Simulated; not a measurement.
# AlBH (quartet): PBE, r2SCAN, PBE0, B3LYP, wB97X-V over vertical spin and charge gaps and displaced geometries, 6-31G, part 2 of 3

Gaussian basis; 6-31G, all electrons in the functionals. Earlier steps stand in the parts before.

## (16) PBE0, charge 0, quartet

in.yaml

```yaml
crystal:
  periodic: [false, false, false]
  atoms:
    - {symbol: B, position_ang: [0.000000, 0.000000, 1.817000]}
    - {symbol: Al, position_ang: [0.000000, 0.000000, -0.120000]}
    - {symbol: H, position_ang: [0.000000, 0.000000, -1.697000]}
basis:
  gaussian: {orbitals: 6-31G}
magnetization: {spin_polarized: true, initial_magnetization: 3}
hamiltonian: {xc: {name: PBE0}}
output: {orbitals: {seedname: orbitals}}
```

On the command line:

```
> dft run in.yaml --threads 1 --pin off --events-out ev --progress --plain --max-ram 2393MiB
```

The log of the run, shortened:

```text
Functional definition: PBE0
  name "PBE0"
  cite "Adamo & Barone, J. Chem. Phys. 110, 6158 (1999) doi:10.1063/1.478522"
  cite "Perdew, Burke & Ernzerhof, Phys. Rev. Lett. 77, 3865 (1996) doi:10.1103/PhysRevLett.77.3865"
  parent pbe
[...]
296 factors; integrals over basis functions are off by at most 1.3e-4 eV
[...]
mean field -7279.12431780 eV, -267.5028847116 hartree, gradient 6.4e-5 eV, S^2 3.751993; 0 other end points of the search recorded, 0 dependent functions left out
reference -7279.12434845 eV, -267.5028858377 hartree; 11, 8 occupied and 13, 16 virtual orbitals, 296 factors
Total energy: -7279.12434845 eV, -267.5028858377 hartree
```

Run time: 1.2 s. Hardware: 1 thread of Arm Neoverse N1, shared host.

From the report: ⟨S²⟩ of the determinant 3.752 (pure quartet: 3.75).

Orbitals, density, ELF and potential are computed afterwards from the orbital file.

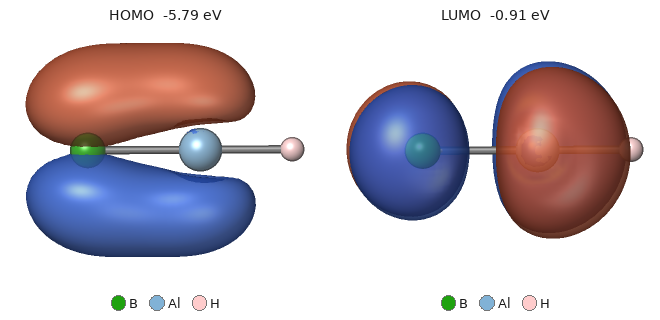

Frontier orbitals at PBE0/6-31G (alpha spin); each surface holds 70 % of the orbital's density, blue and red mark the sign.

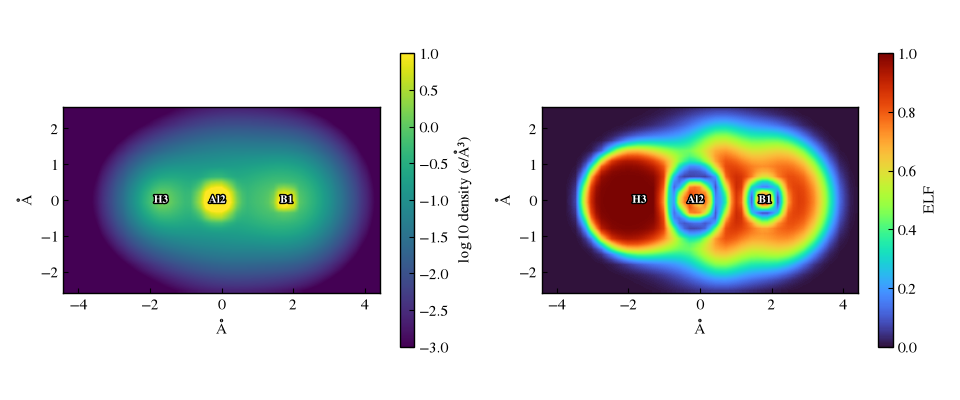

Density (left) and ELF (right) in a plane through or near 3 of the atoms.

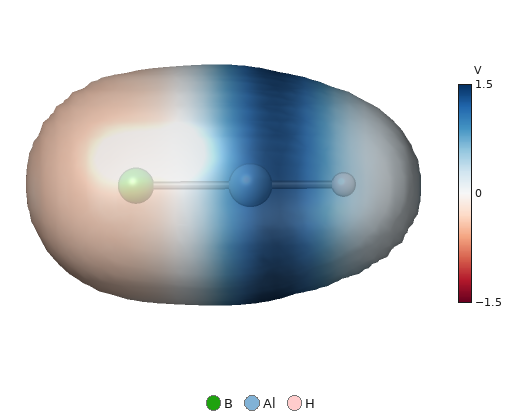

Electrostatic potential on the surface of density 0.002 e/bohr³; red is low, blue high. It runs from -0.39 V near B1 to 1.50 V near Al2.

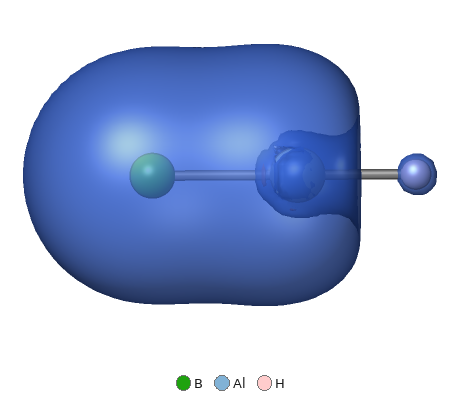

Spin density at ±0.02 e/Å³ (alpha excess blue, beta excess red).

## (17) PBE0, charge 0, doublet

Edit in.yaml of step 16 so:

```diff
@@ -8,4 +8,4 @@
   gaussian: {orbitals: 6-31G}
-magnetization: {spin_polarized: true, initial_magnetization: 3}
+magnetization: {spin_polarized: true, initial_magnetization: 1}
 hamiltonian: {xc: {name: PBE0}}
-output: {orbitals: {seedname: orbitals}}
+output: {forces: true, orbitals: {seedname: orbitals}}
```

Same command.

The log of the run, shortened:

```text
Functional definition: PBE0
  name "PBE0"
  cite "Adamo & Barone, J. Chem. Phys. 110, 6158 (1999) doi:10.1063/1.478522"
  cite "Perdew, Burke & Ernzerhof, Phys. Rev. Lett. 77, 3865 (1996) doi:10.1103/PhysRevLett.77.3865"
  parent pbe
[...]
296 factors; integrals over basis functions are off by at most 1.3e-4 eV
[...]
mean field -7278.49536360 eV, -267.4797710708 hartree, gradient 5.9e-6 eV, S^2 1.683767; 15 other end points of the search recorded, 0 dependent functions left out
[...]
WARN: the results are in doubt because the forces break the atoms' symmetry
Total energy: -7278.49539115 eV, -267.4797720834 hartree
Atom 0 at     0.000000     0.000000     1.817000 Å, force    -0.000000     0.069565     1.761893 eV/Å
Atom 1 at     0.000000     0.000000    -0.120000 Å, force     0.000000    -0.155012    -1.381226 eV/Å
Atom 2 at     0.000000     0.000000    -1.697000 Å, force    -0.000000     0.085447    -0.380666 eV/Å
Dipole moment:    -0.000000     0.000690    -0.364138 e Å
In doubt: the forces break the atoms' symmetry
```

Wall time 11 s (1 thread of Arm Neoverse N1, shared host).

From the report: ⟨S²⟩ of the determinant 1.684 (pure doublet: 0.75). The determinant is far from a pure spin state, so its energy mixes those of several spin states (harmless only where they are near-degenerate, as at dissociation). Mind the lines of doubt at the end of the log.

From charge 0, quartet: +0.629 eV.

## (18) PBE0, charge 0, sextet

Edit in.yaml of step 17 so:

```diff
@@ -8,4 +8,4 @@
   gaussian: {orbitals: 6-31G}
-magnetization: {spin_polarized: true, initial_magnetization: 1}
+magnetization: {spin_polarized: true, initial_magnetization: 5}
 hamiltonian: {xc: {name: PBE0}}
-output: {forces: true, orbitals: {seedname: orbitals}}
+output: {orbitals: {seedname: orbitals}}
```

The command is unchanged.

The log of the run, shortened:

```text
Functional definition: PBE0
  name "PBE0"
  cite "Adamo & Barone, J. Chem. Phys. 110, 6158 (1999) doi:10.1063/1.478522"
  cite "Perdew, Burke & Ernzerhof, Phys. Rev. Lett. 77, 3865 (1996) doi:10.1103/PhysRevLett.77.3865"
  parent pbe
[...]
296 factors; integrals over basis functions are off by at most 1.3e-4 eV
[...]
mean field -7272.34963781 eV, -267.2539198138 hartree, gradient 1.4e-6 eV, S^2 8.751230; 5 other end points of the search recorded, 0 dependent functions left out
reference -7272.34966677 eV, -267.2539208782 hartree; 12, 7 occupied and 12, 17 virtual orbitals, 296 factors
Total energy: -7272.34966677 eV, -267.2539208782 hartree
```

Run time: 3 s. Hardware: 1 thread of Arm Neoverse N1, shared host.

From the report: ⟨S²⟩ of the determinant 8.751 (pure sextet: 8.75).

From charge 0, quartet: +6.775 eV.

Orbitals, density, ELF and potential are computed afterwards from the orbital file.

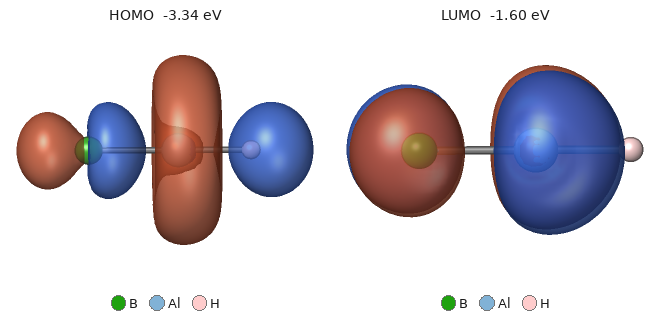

PBE0/6-31G orbitals (alpha spin) near the gap, drawn at the value that encloses 70 % of each; the two colours are the two signs.

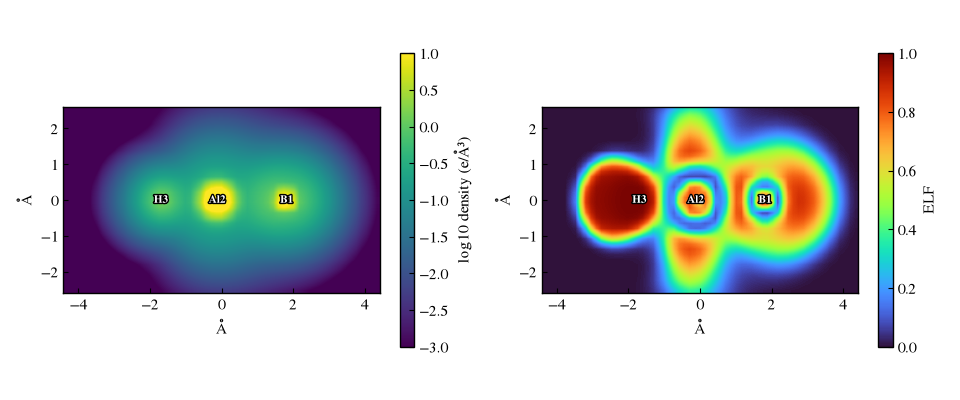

Density (left) and ELF (right) in a plane through or near 3 of the atoms.

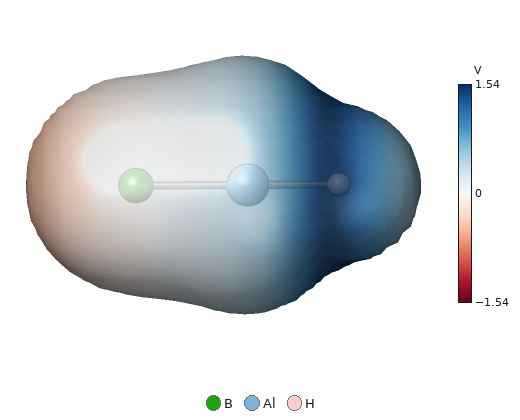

Electrostatic potential on the surface of density 0.002 e/bohr³; red is low, blue high. It runs from -0.49 V near B1 to 1.54 V near H3.

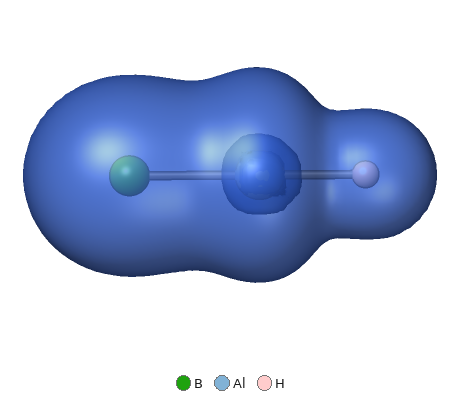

Spin density at ±0.04 e/Å³ (alpha excess blue, beta excess red).

## (19) PBE0, charge 1, triplet

Edit in.yaml of step 18 so:

```diff
@@ -8,3 +8,4 @@
   gaussian: {orbitals: 6-31G}
-magnetization: {spin_polarized: true, initial_magnetization: 5}
+total_charge: 1
+magnetization: {spin_polarized: true, initial_magnetization: 2}
 hamiltonian: {xc: {name: PBE0}}
```

The command is unchanged.

The log of the run, shortened:

```text
Functional definition: PBE0
  name "PBE0"
  cite "Adamo & Barone, J. Chem. Phys. 110, 6158 (1999) doi:10.1063/1.478522"
  cite "Perdew, Burke & Ernzerhof, Phys. Rev. Lett. 77, 3865 (1996) doi:10.1103/PhysRevLett.77.3865"
  parent pbe
[...]
296 factors; integrals over basis functions are off by at most 1.3e-4 eV
[...]
mean field -7271.11443232 eV, -267.2085268493 hartree, gradient 3.3e-5 eV, S^2 2.000894; 1 other end points of the search recorded, 0 dependent functions left out
reference -7271.11446275 eV, -267.2085279677 hartree; 10, 8 occupied and 14, 16 virtual orbitals, 296 factors
Total energy: -7271.11446275 eV, -267.2085279677 hartree
```

Wall time 1.4 s (1 thread of Arm Neoverse N1, shared host).

From the report: ⟨S²⟩ of the determinant 2.001 (pure triplet: 2.00).

From charge 0, quartet: +8.010 eV.

## (20) PBE0, charge 1, quintet

Edit in.yaml of step 19 so:

```diff
@@ -9,3 +9,3 @@
 total_charge: 1
-magnetization: {spin_polarized: true, initial_magnetization: 2}
+magnetization: {spin_polarized: true, initial_magnetization: 4}
 hamiltonian: {xc: {name: PBE0}}
```

Launched as before.

The log of the run, shortened:

```text
Functional definition: PBE0
  name "PBE0"
  cite "Adamo & Barone, J. Chem. Phys. 110, 6158 (1999) doi:10.1063/1.478522"
  cite "Perdew, Burke & Ernzerhof, Phys. Rev. Lett. 77, 3865 (1996) doi:10.1103/PhysRevLett.77.3865"
  parent pbe
[...]
296 factors; integrals over basis functions are off by at most 1.3e-4 eV
[...]
mean field -7266.88341595 eV, -267.0530398657 hartree, gradient 5.6e-5 eV, S^2 6.007371; 0 other end points of the search recorded, 0 dependent functions left out
reference -7266.88344833 eV, -267.0530410555 hartree; 11, 7 occupied and 13, 17 virtual orbitals, 296 factors
Total energy: -7266.88344833 eV, -267.0530410555 hartree
```

It took 1.3 s on 1 thread of Arm Neoverse N1, shared host.

From the report: ⟨S²⟩ of the determinant 6.007 (pure quintet: 6.00).

From charge 0, quartet: +12.241 eV.

## (21) PBE0, displaced geometry v1

in.yaml

```yaml
crystal:
  periodic: [false, false, false]
  atoms:
    - {symbol: B, position_ang: [-0.015433, -0.009008, 1.838640]}
    - {symbol: Al, position_ang: [-0.016266, -0.025151, -0.109513]}
    - {symbol: H, position_ang: [0.031698, 0.034159, -1.729127]}
basis:
  gaussian: {orbitals: 6-31G}
magnetization: {spin_polarized: true, initial_magnetization: 3}
hamiltonian: {xc: {name: PBE0}}
output: {orbitals: {seedname: orbitals}}
```

Same command.

The log of the run, shortened:

```text
Functional definition: PBE0
  name "PBE0"
  cite "Adamo & Barone, J. Chem. Phys. 110, 6158 (1999) doi:10.1063/1.478522"
  cite "Perdew, Burke & Ernzerhof, Phys. Rev. Lett. 77, 3865 (1996) doi:10.1103/PhysRevLett.77.3865"
  parent pbe
[...]
296 factors; integrals over basis functions are off by at most 1.3e-4 eV
[...]
mean field -7279.12272242 eV, -267.5028260823 hartree, gradient 7.9e-5 eV, S^2 3.752070; 0 other end points of the search recorded, 0 dependent functions left out
reference -7279.12275287 eV, -267.5028272012 hartree; 11, 8 occupied and 13, 16 virtual orbitals, 296 factors
Total energy: -7279.12275287 eV, -267.5028272012 hartree
```

It took 1.2 s on 1 thread of Arm Neoverse N1, shared host.

From the report: ⟨S²⟩ of the determinant 3.752 (pure quartet: 3.75).

From charge 0, quartet: +0.002 eV.

## (22) PBE0, displaced geometry v2

in.yaml

```yaml
crystal:
  periodic: [false, false, false]
  atoms:
    - {symbol: B, position_ang: [0.084376, 0.005225, 1.811998]}
    - {symbol: Al, position_ang: [-0.080498, 0.013599, -0.113409]}
    - {symbol: H, position_ang: [-0.003878, -0.018825, -1.698589]}
basis:
  gaussian: {orbitals: 6-31G}
magnetization: {spin_polarized: true, initial_magnetization: 3}
hamiltonian: {xc: {name: PBE0}}
output: {forces: true, orbitals: {seedname: orbitals}}
```

The command is unchanged.

The log of the run:

```text
Functional definition: PBE0
  name "PBE0"
  cite "Adamo & Barone, J. Chem. Phys. 110, 6158 (1999) doi:10.1063/1.478522"
  cite "Perdew, Burke & Ernzerhof, Phys. Rev. Lett. 77, 3865 (1996) doi:10.1103/PhysRevLett.77.3865"
  parent pbe
  parameter a = 0.25
  parameter kappa = 0.804
  parameter beta = 0.06672455060314922
  exchange = (1 - a)*pbe_x(kappa = kappa, mu = beta*pi^2/3) + a*exact_x
  correlation = pbe_c(beta = beta)
296 factors; integrals over basis functions are off by at most 1.3e-4 eV
mean field evaluation 1: about -7278.4663 eV, gradient 7.5e0 eV
mean field evaluation 2: about -7278.0200 eV, gradient 9.9e0 eV
mean field evaluation 4: about -7279.0864 eV, gradient 3.3e-1 eV
mean field evaluation 8: about -7279.1157 eV, gradient 3.9e-2 eV
mean field evaluation 16: about -7279.1157 eV, gradient 6.5e-5 eV
mean field -7279.11571638 eV, -267.5025686151 hartree, gradient 6.5e-5 eV, S^2 3.752074; 0 other end points of the search recorded, 0 dependent functions left out
the calculation of the forces begins
reference -7279.11574670 eV, -267.5025697295 hartree; 11, 8 occupied and 13, 16 virtual orbitals, 296 factors
Total energy: -7279.11574670 eV, -267.5025697295 hartree
Atom 0 at     0.084376     0.005225     1.811998 Å, force    -0.015041     0.008749     0.518361 eV/Å
Atom 1 at    -0.080498     0.013599    -0.113409 Å, force     0.083719    -0.020629    -0.445788 eV/Å
Atom 2 at    -0.003878    -0.018825    -1.698589 Å, force    -0.068677     0.011881    -0.072574 eV/Å
Dipole moment:    -0.036665     0.003416    -0.293120 e Å
```

It took 1.4 s on 1 thread of Arm Neoverse N1, shared host.

From the report: ⟨S²⟩ of the determinant 3.752 (pure quartet: 3.75).

From charge 0, quartet: +0.009 eV.

The fields below are evaluated on a grid from the run's orbitals.

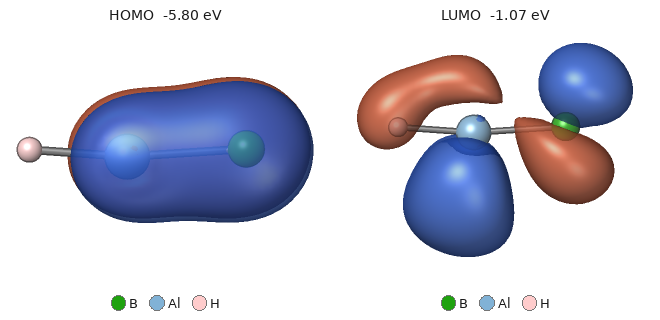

Frontier orbitals at PBE0/6-31G (alpha spin); each surface holds 70 % of the orbital's density, blue and red mark the sign.

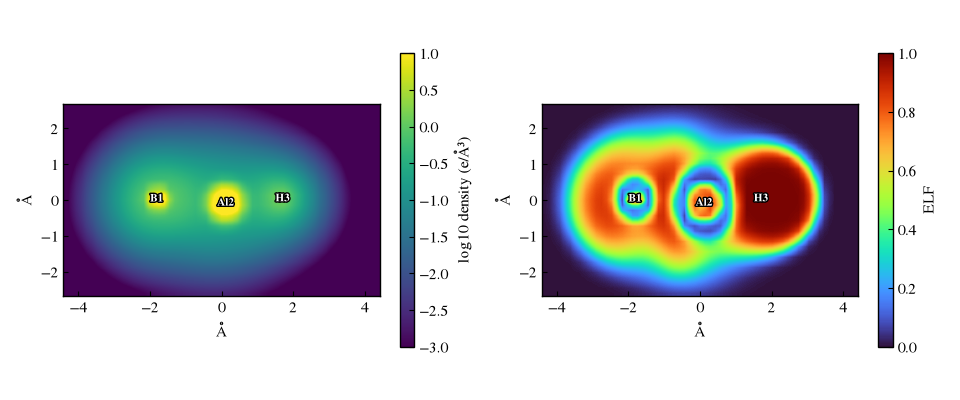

Density (left) and ELF (right) in a plane through or near 3 of the atoms.

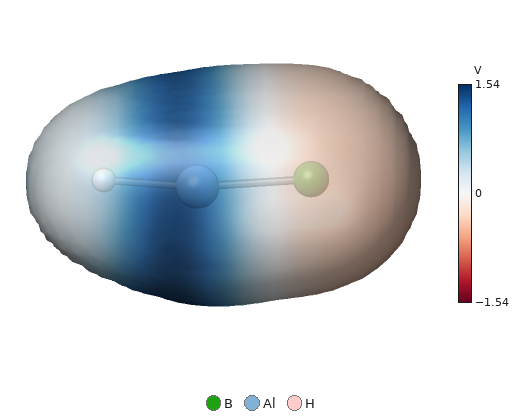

The potential that a unit positive charge feels on the 0.002 e/bohr³ surface, from -0.43 V near B1 to 1.54 V near Al2.

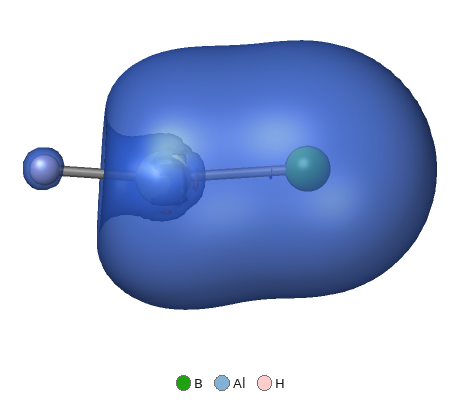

Spin density at ±0.02 e/Å³ (alpha excess blue, beta excess red).

## (23) B3LYP, charge 0, quartet

in.yaml

```yaml
crystal:
  periodic: [false, false, false]
  atoms:
    - {symbol: B, position_ang: [0.000000, 0.000000, 1.817000]}
    - {symbol: Al, position_ang: [0.000000, 0.000000, -0.120000]}
    - {symbol: H, position_ang: [0.000000, 0.000000, -1.697000]}
basis:
  gaussian: {orbitals: 6-31G}
magnetization: {spin_polarized: true, initial_magnetization: 3}
hamiltonian: {xc: {name: B3LYP}}
```

Launched as before.

The log of the run, shortened:

```text
Functional definition: B3LYP
  name "B3LYP"
  cite "Stephens, Devlin, Chabalowski & Frisch, J. Phys. Chem. 98, 11623 (1994) doi:10.1021/j100096a001"
  cite "Becke, Phys. Rev. A 38, 3098 (1988) doi:10.1103/PhysRevA.38.3098"
  cite "Lee, Yang & Parr, Phys. Rev. B 37, 785 (1988) doi:10.1103/PhysRevB.37.785"
  cite "Vosko, Wilk & Nusair, Can. J. Phys. 58, 1200 (1980) doi:10.1139/p80-159"
[...]
296 factors; integrals over basis functions are off by at most 1.3e-4 eV
[...]
mean field -7283.76421421 eV, -267.6733977595 hartree, gradient 3.4e-5 eV, S^2 3.751248; 0 other end points of the search recorded, 0 dependent functions left out
reference -7283.76442530 eV, -267.6734055168 hartree; 11, 8 occupied and 13, 16 virtual orbitals, 296 factors
Total energy: -7283.76442530 eV, -267.6734055168 hartree
```

Run time: 1.3 s. Hardware: 1 thread of Arm Neoverse N1, shared host.

From the report: ⟨S²⟩ of the determinant 3.751 (pure quartet: 3.75).

## (24) B3LYP, charge 0, doublet

Edit in.yaml of step 23 so:

```diff
@@ -8,3 +8,3 @@
   gaussian: {orbitals: 6-31G}
-magnetization: {spin_polarized: true, initial_magnetization: 3}
+magnetization: {spin_polarized: true, initial_magnetization: 1}
 hamiltonian: {xc: {name: B3LYP}}
```

Launched as before.

The log of the run, shortened:

```text
Functional definition: B3LYP
  name "B3LYP"
  cite "Stephens, Devlin, Chabalowski & Frisch, J. Phys. Chem. 98, 11623 (1994) doi:10.1021/j100096a001"
  cite "Becke, Phys. Rev. A 38, 3098 (1988) doi:10.1103/PhysRevA.38.3098"
  cite "Lee, Yang & Parr, Phys. Rev. B 37, 785 (1988) doi:10.1103/PhysRevB.37.785"
  cite "Vosko, Wilk & Nusair, Can. J. Phys. 58, 1200 (1980) doi:10.1139/p80-159"
[...]
296 factors; integrals over basis functions are off by at most 1.3e-4 eV
[...]
mean field -7283.30099938 eV, -267.6563749287 hartree, gradient 4.6e-6 eV, S^2 1.656917; 18 other end points of the search recorded, 0 dependent functions left out
reference -7283.30120339 eV, -267.6563824256 hartree; 10, 9 occupied and 14, 15 virtual orbitals, 296 factors
Total energy: -7283.30120339 eV, -267.6563824256 hartree
```

Run time: 11 s. Hardware: 1 thread of Arm Neoverse N1, shared host.

From the report: ⟨S²⟩ of the determinant 1.657 (pure doublet: 0.75). The determinant is far from a pure spin state, so its energy mixes those of several spin states (harmless only where they are near-degenerate, as at dissociation).

From charge 0, quartet: +0.463 eV.

## (25) B3LYP, charge 0, sextet

Edit in.yaml of step 24 so:

```diff
@@ -8,3 +8,3 @@
   gaussian: {orbitals: 6-31G}
-magnetization: {spin_polarized: true, initial_magnetization: 1}
+magnetization: {spin_polarized: true, initial_magnetization: 5}
 hamiltonian: {xc: {name: B3LYP}}
```

Same command.

The log of the run, shortened:

```text
Functional definition: B3LYP
  name "B3LYP"
  cite "Stephens, Devlin, Chabalowski & Frisch, J. Phys. Chem. 98, 11623 (1994) doi:10.1021/j100096a001"
  cite "Becke, Phys. Rev. A 38, 3098 (1988) doi:10.1103/PhysRevA.38.3098"
  cite "Lee, Yang & Parr, Phys. Rev. B 37, 785 (1988) doi:10.1103/PhysRevB.37.785"
  cite "Vosko, Wilk & Nusair, Can. J. Phys. 58, 1200 (1980) doi:10.1139/p80-159"
[...]
296 factors; integrals over basis functions are off by at most 1.3e-4 eV
[...]
mean field -7276.87265402 eV, -267.4201375939 hartree, gradient 4.7e-6 eV, S^2 8.751213; 3 other end points of the search recorded, 0 dependent functions left out
reference -7276.87285269 eV, -267.4201448949 hartree; 12, 7 occupied and 12, 17 virtual orbitals, 296 factors
Total energy: -7276.87285269 eV, -267.4201448949 hartree
```

Wall time 2.8 s (1 thread of Arm Neoverse N1, shared host).

From the report: ⟨S²⟩ of the determinant 8.751 (pure sextet: 8.75).

From charge 0, quartet: +6.892 eV.

## (26) B3LYP, charge 1, triplet

Edit in.yaml of step 25 so:

```diff
@@ -8,3 +8,4 @@
   gaussian: {orbitals: 6-31G}
-magnetization: {spin_polarized: true, initial_magnetization: 5}
+total_charge: 1
+magnetization: {spin_polarized: true, initial_magnetization: 2}
 hamiltonian: {xc: {name: B3LYP}}
```

Same command.

The log of the run, shortened:

```text
Functional definition: B3LYP
  name "B3LYP"
  cite "Stephens, Devlin, Chabalowski & Frisch, J. Phys. Chem. 98, 11623 (1994) doi:10.1021/j100096a001"
  cite "Becke, Phys. Rev. A 38, 3098 (1988) doi:10.1103/PhysRevA.38.3098"
  cite "Lee, Yang & Parr, Phys. Rev. B 37, 785 (1988) doi:10.1103/PhysRevB.37.785"
  cite "Vosko, Wilk & Nusair, Can. J. Phys. 58, 1200 (1980) doi:10.1139/p80-159"
[...]
296 factors; integrals over basis functions are off by at most 1.3e-4 eV
[...]
mean field -7275.90462759 eV, -267.3845632786 hartree, gradient 2.9e-5 eV, S^2 2.000890; 2 other end points of the search recorded, 0 dependent functions left out
reference -7275.90483703 eV, -267.3845709753 hartree; 10, 8 occupied and 14, 16 virtual orbitals, 296 factors
Total energy: -7275.90483703 eV, -267.3845709753 hartree
```

It took 1.4 s on 1 thread of Arm Neoverse N1, shared host.

From the report: ⟨S²⟩ of the determinant 2.001 (pure triplet: 2.00).

From charge 0, quartet: +7.860 eV.

## (27) B3LYP, charge 1, quintet

Edit in.yaml of step 26 so:

```diff
@@ -9,3 +9,3 @@
 total_charge: 1
-magnetization: {spin_polarized: true, initial_magnetization: 2}
+magnetization: {spin_polarized: true, initial_magnetization: 4}
 hamiltonian: {xc: {name: B3LYP}}
```

The command is unchanged.

The log of the run, shortened:

```text
Functional definition: B3LYP
  name "B3LYP"
  cite "Stephens, Devlin, Chabalowski & Frisch, J. Phys. Chem. 98, 11623 (1994) doi:10.1021/j100096a001"
  cite "Becke, Phys. Rev. A 38, 3098 (1988) doi:10.1103/PhysRevA.38.3098"
  cite "Lee, Yang & Parr, Phys. Rev. B 37, 785 (1988) doi:10.1103/PhysRevB.37.785"
  cite "Vosko, Wilk & Nusair, Can. J. Phys. 58, 1200 (1980) doi:10.1139/p80-159"
[...]
296 factors; integrals over basis functions are off by at most 1.3e-4 eV
[...]
mean field -7271.46278321 eV, -267.2213285085 hartree, gradient 2.7e-5 eV, S^2 6.006474; 0 other end points of the search recorded, 0 dependent functions left out
reference -7271.46299194 eV, -267.2213361791 hartree; 11, 7 occupied and 13, 17 virtual orbitals, 296 factors
Total energy: -7271.46299194 eV, -267.2213361791 hartree
```

Wall time 1.2 s (1 thread of Arm Neoverse N1, shared host).

From the report: ⟨S²⟩ of the determinant 6.006 (pure quintet: 6.00).

From charge 0, quartet: +12.301 eV.

(Part 2 of 3 ends here.)
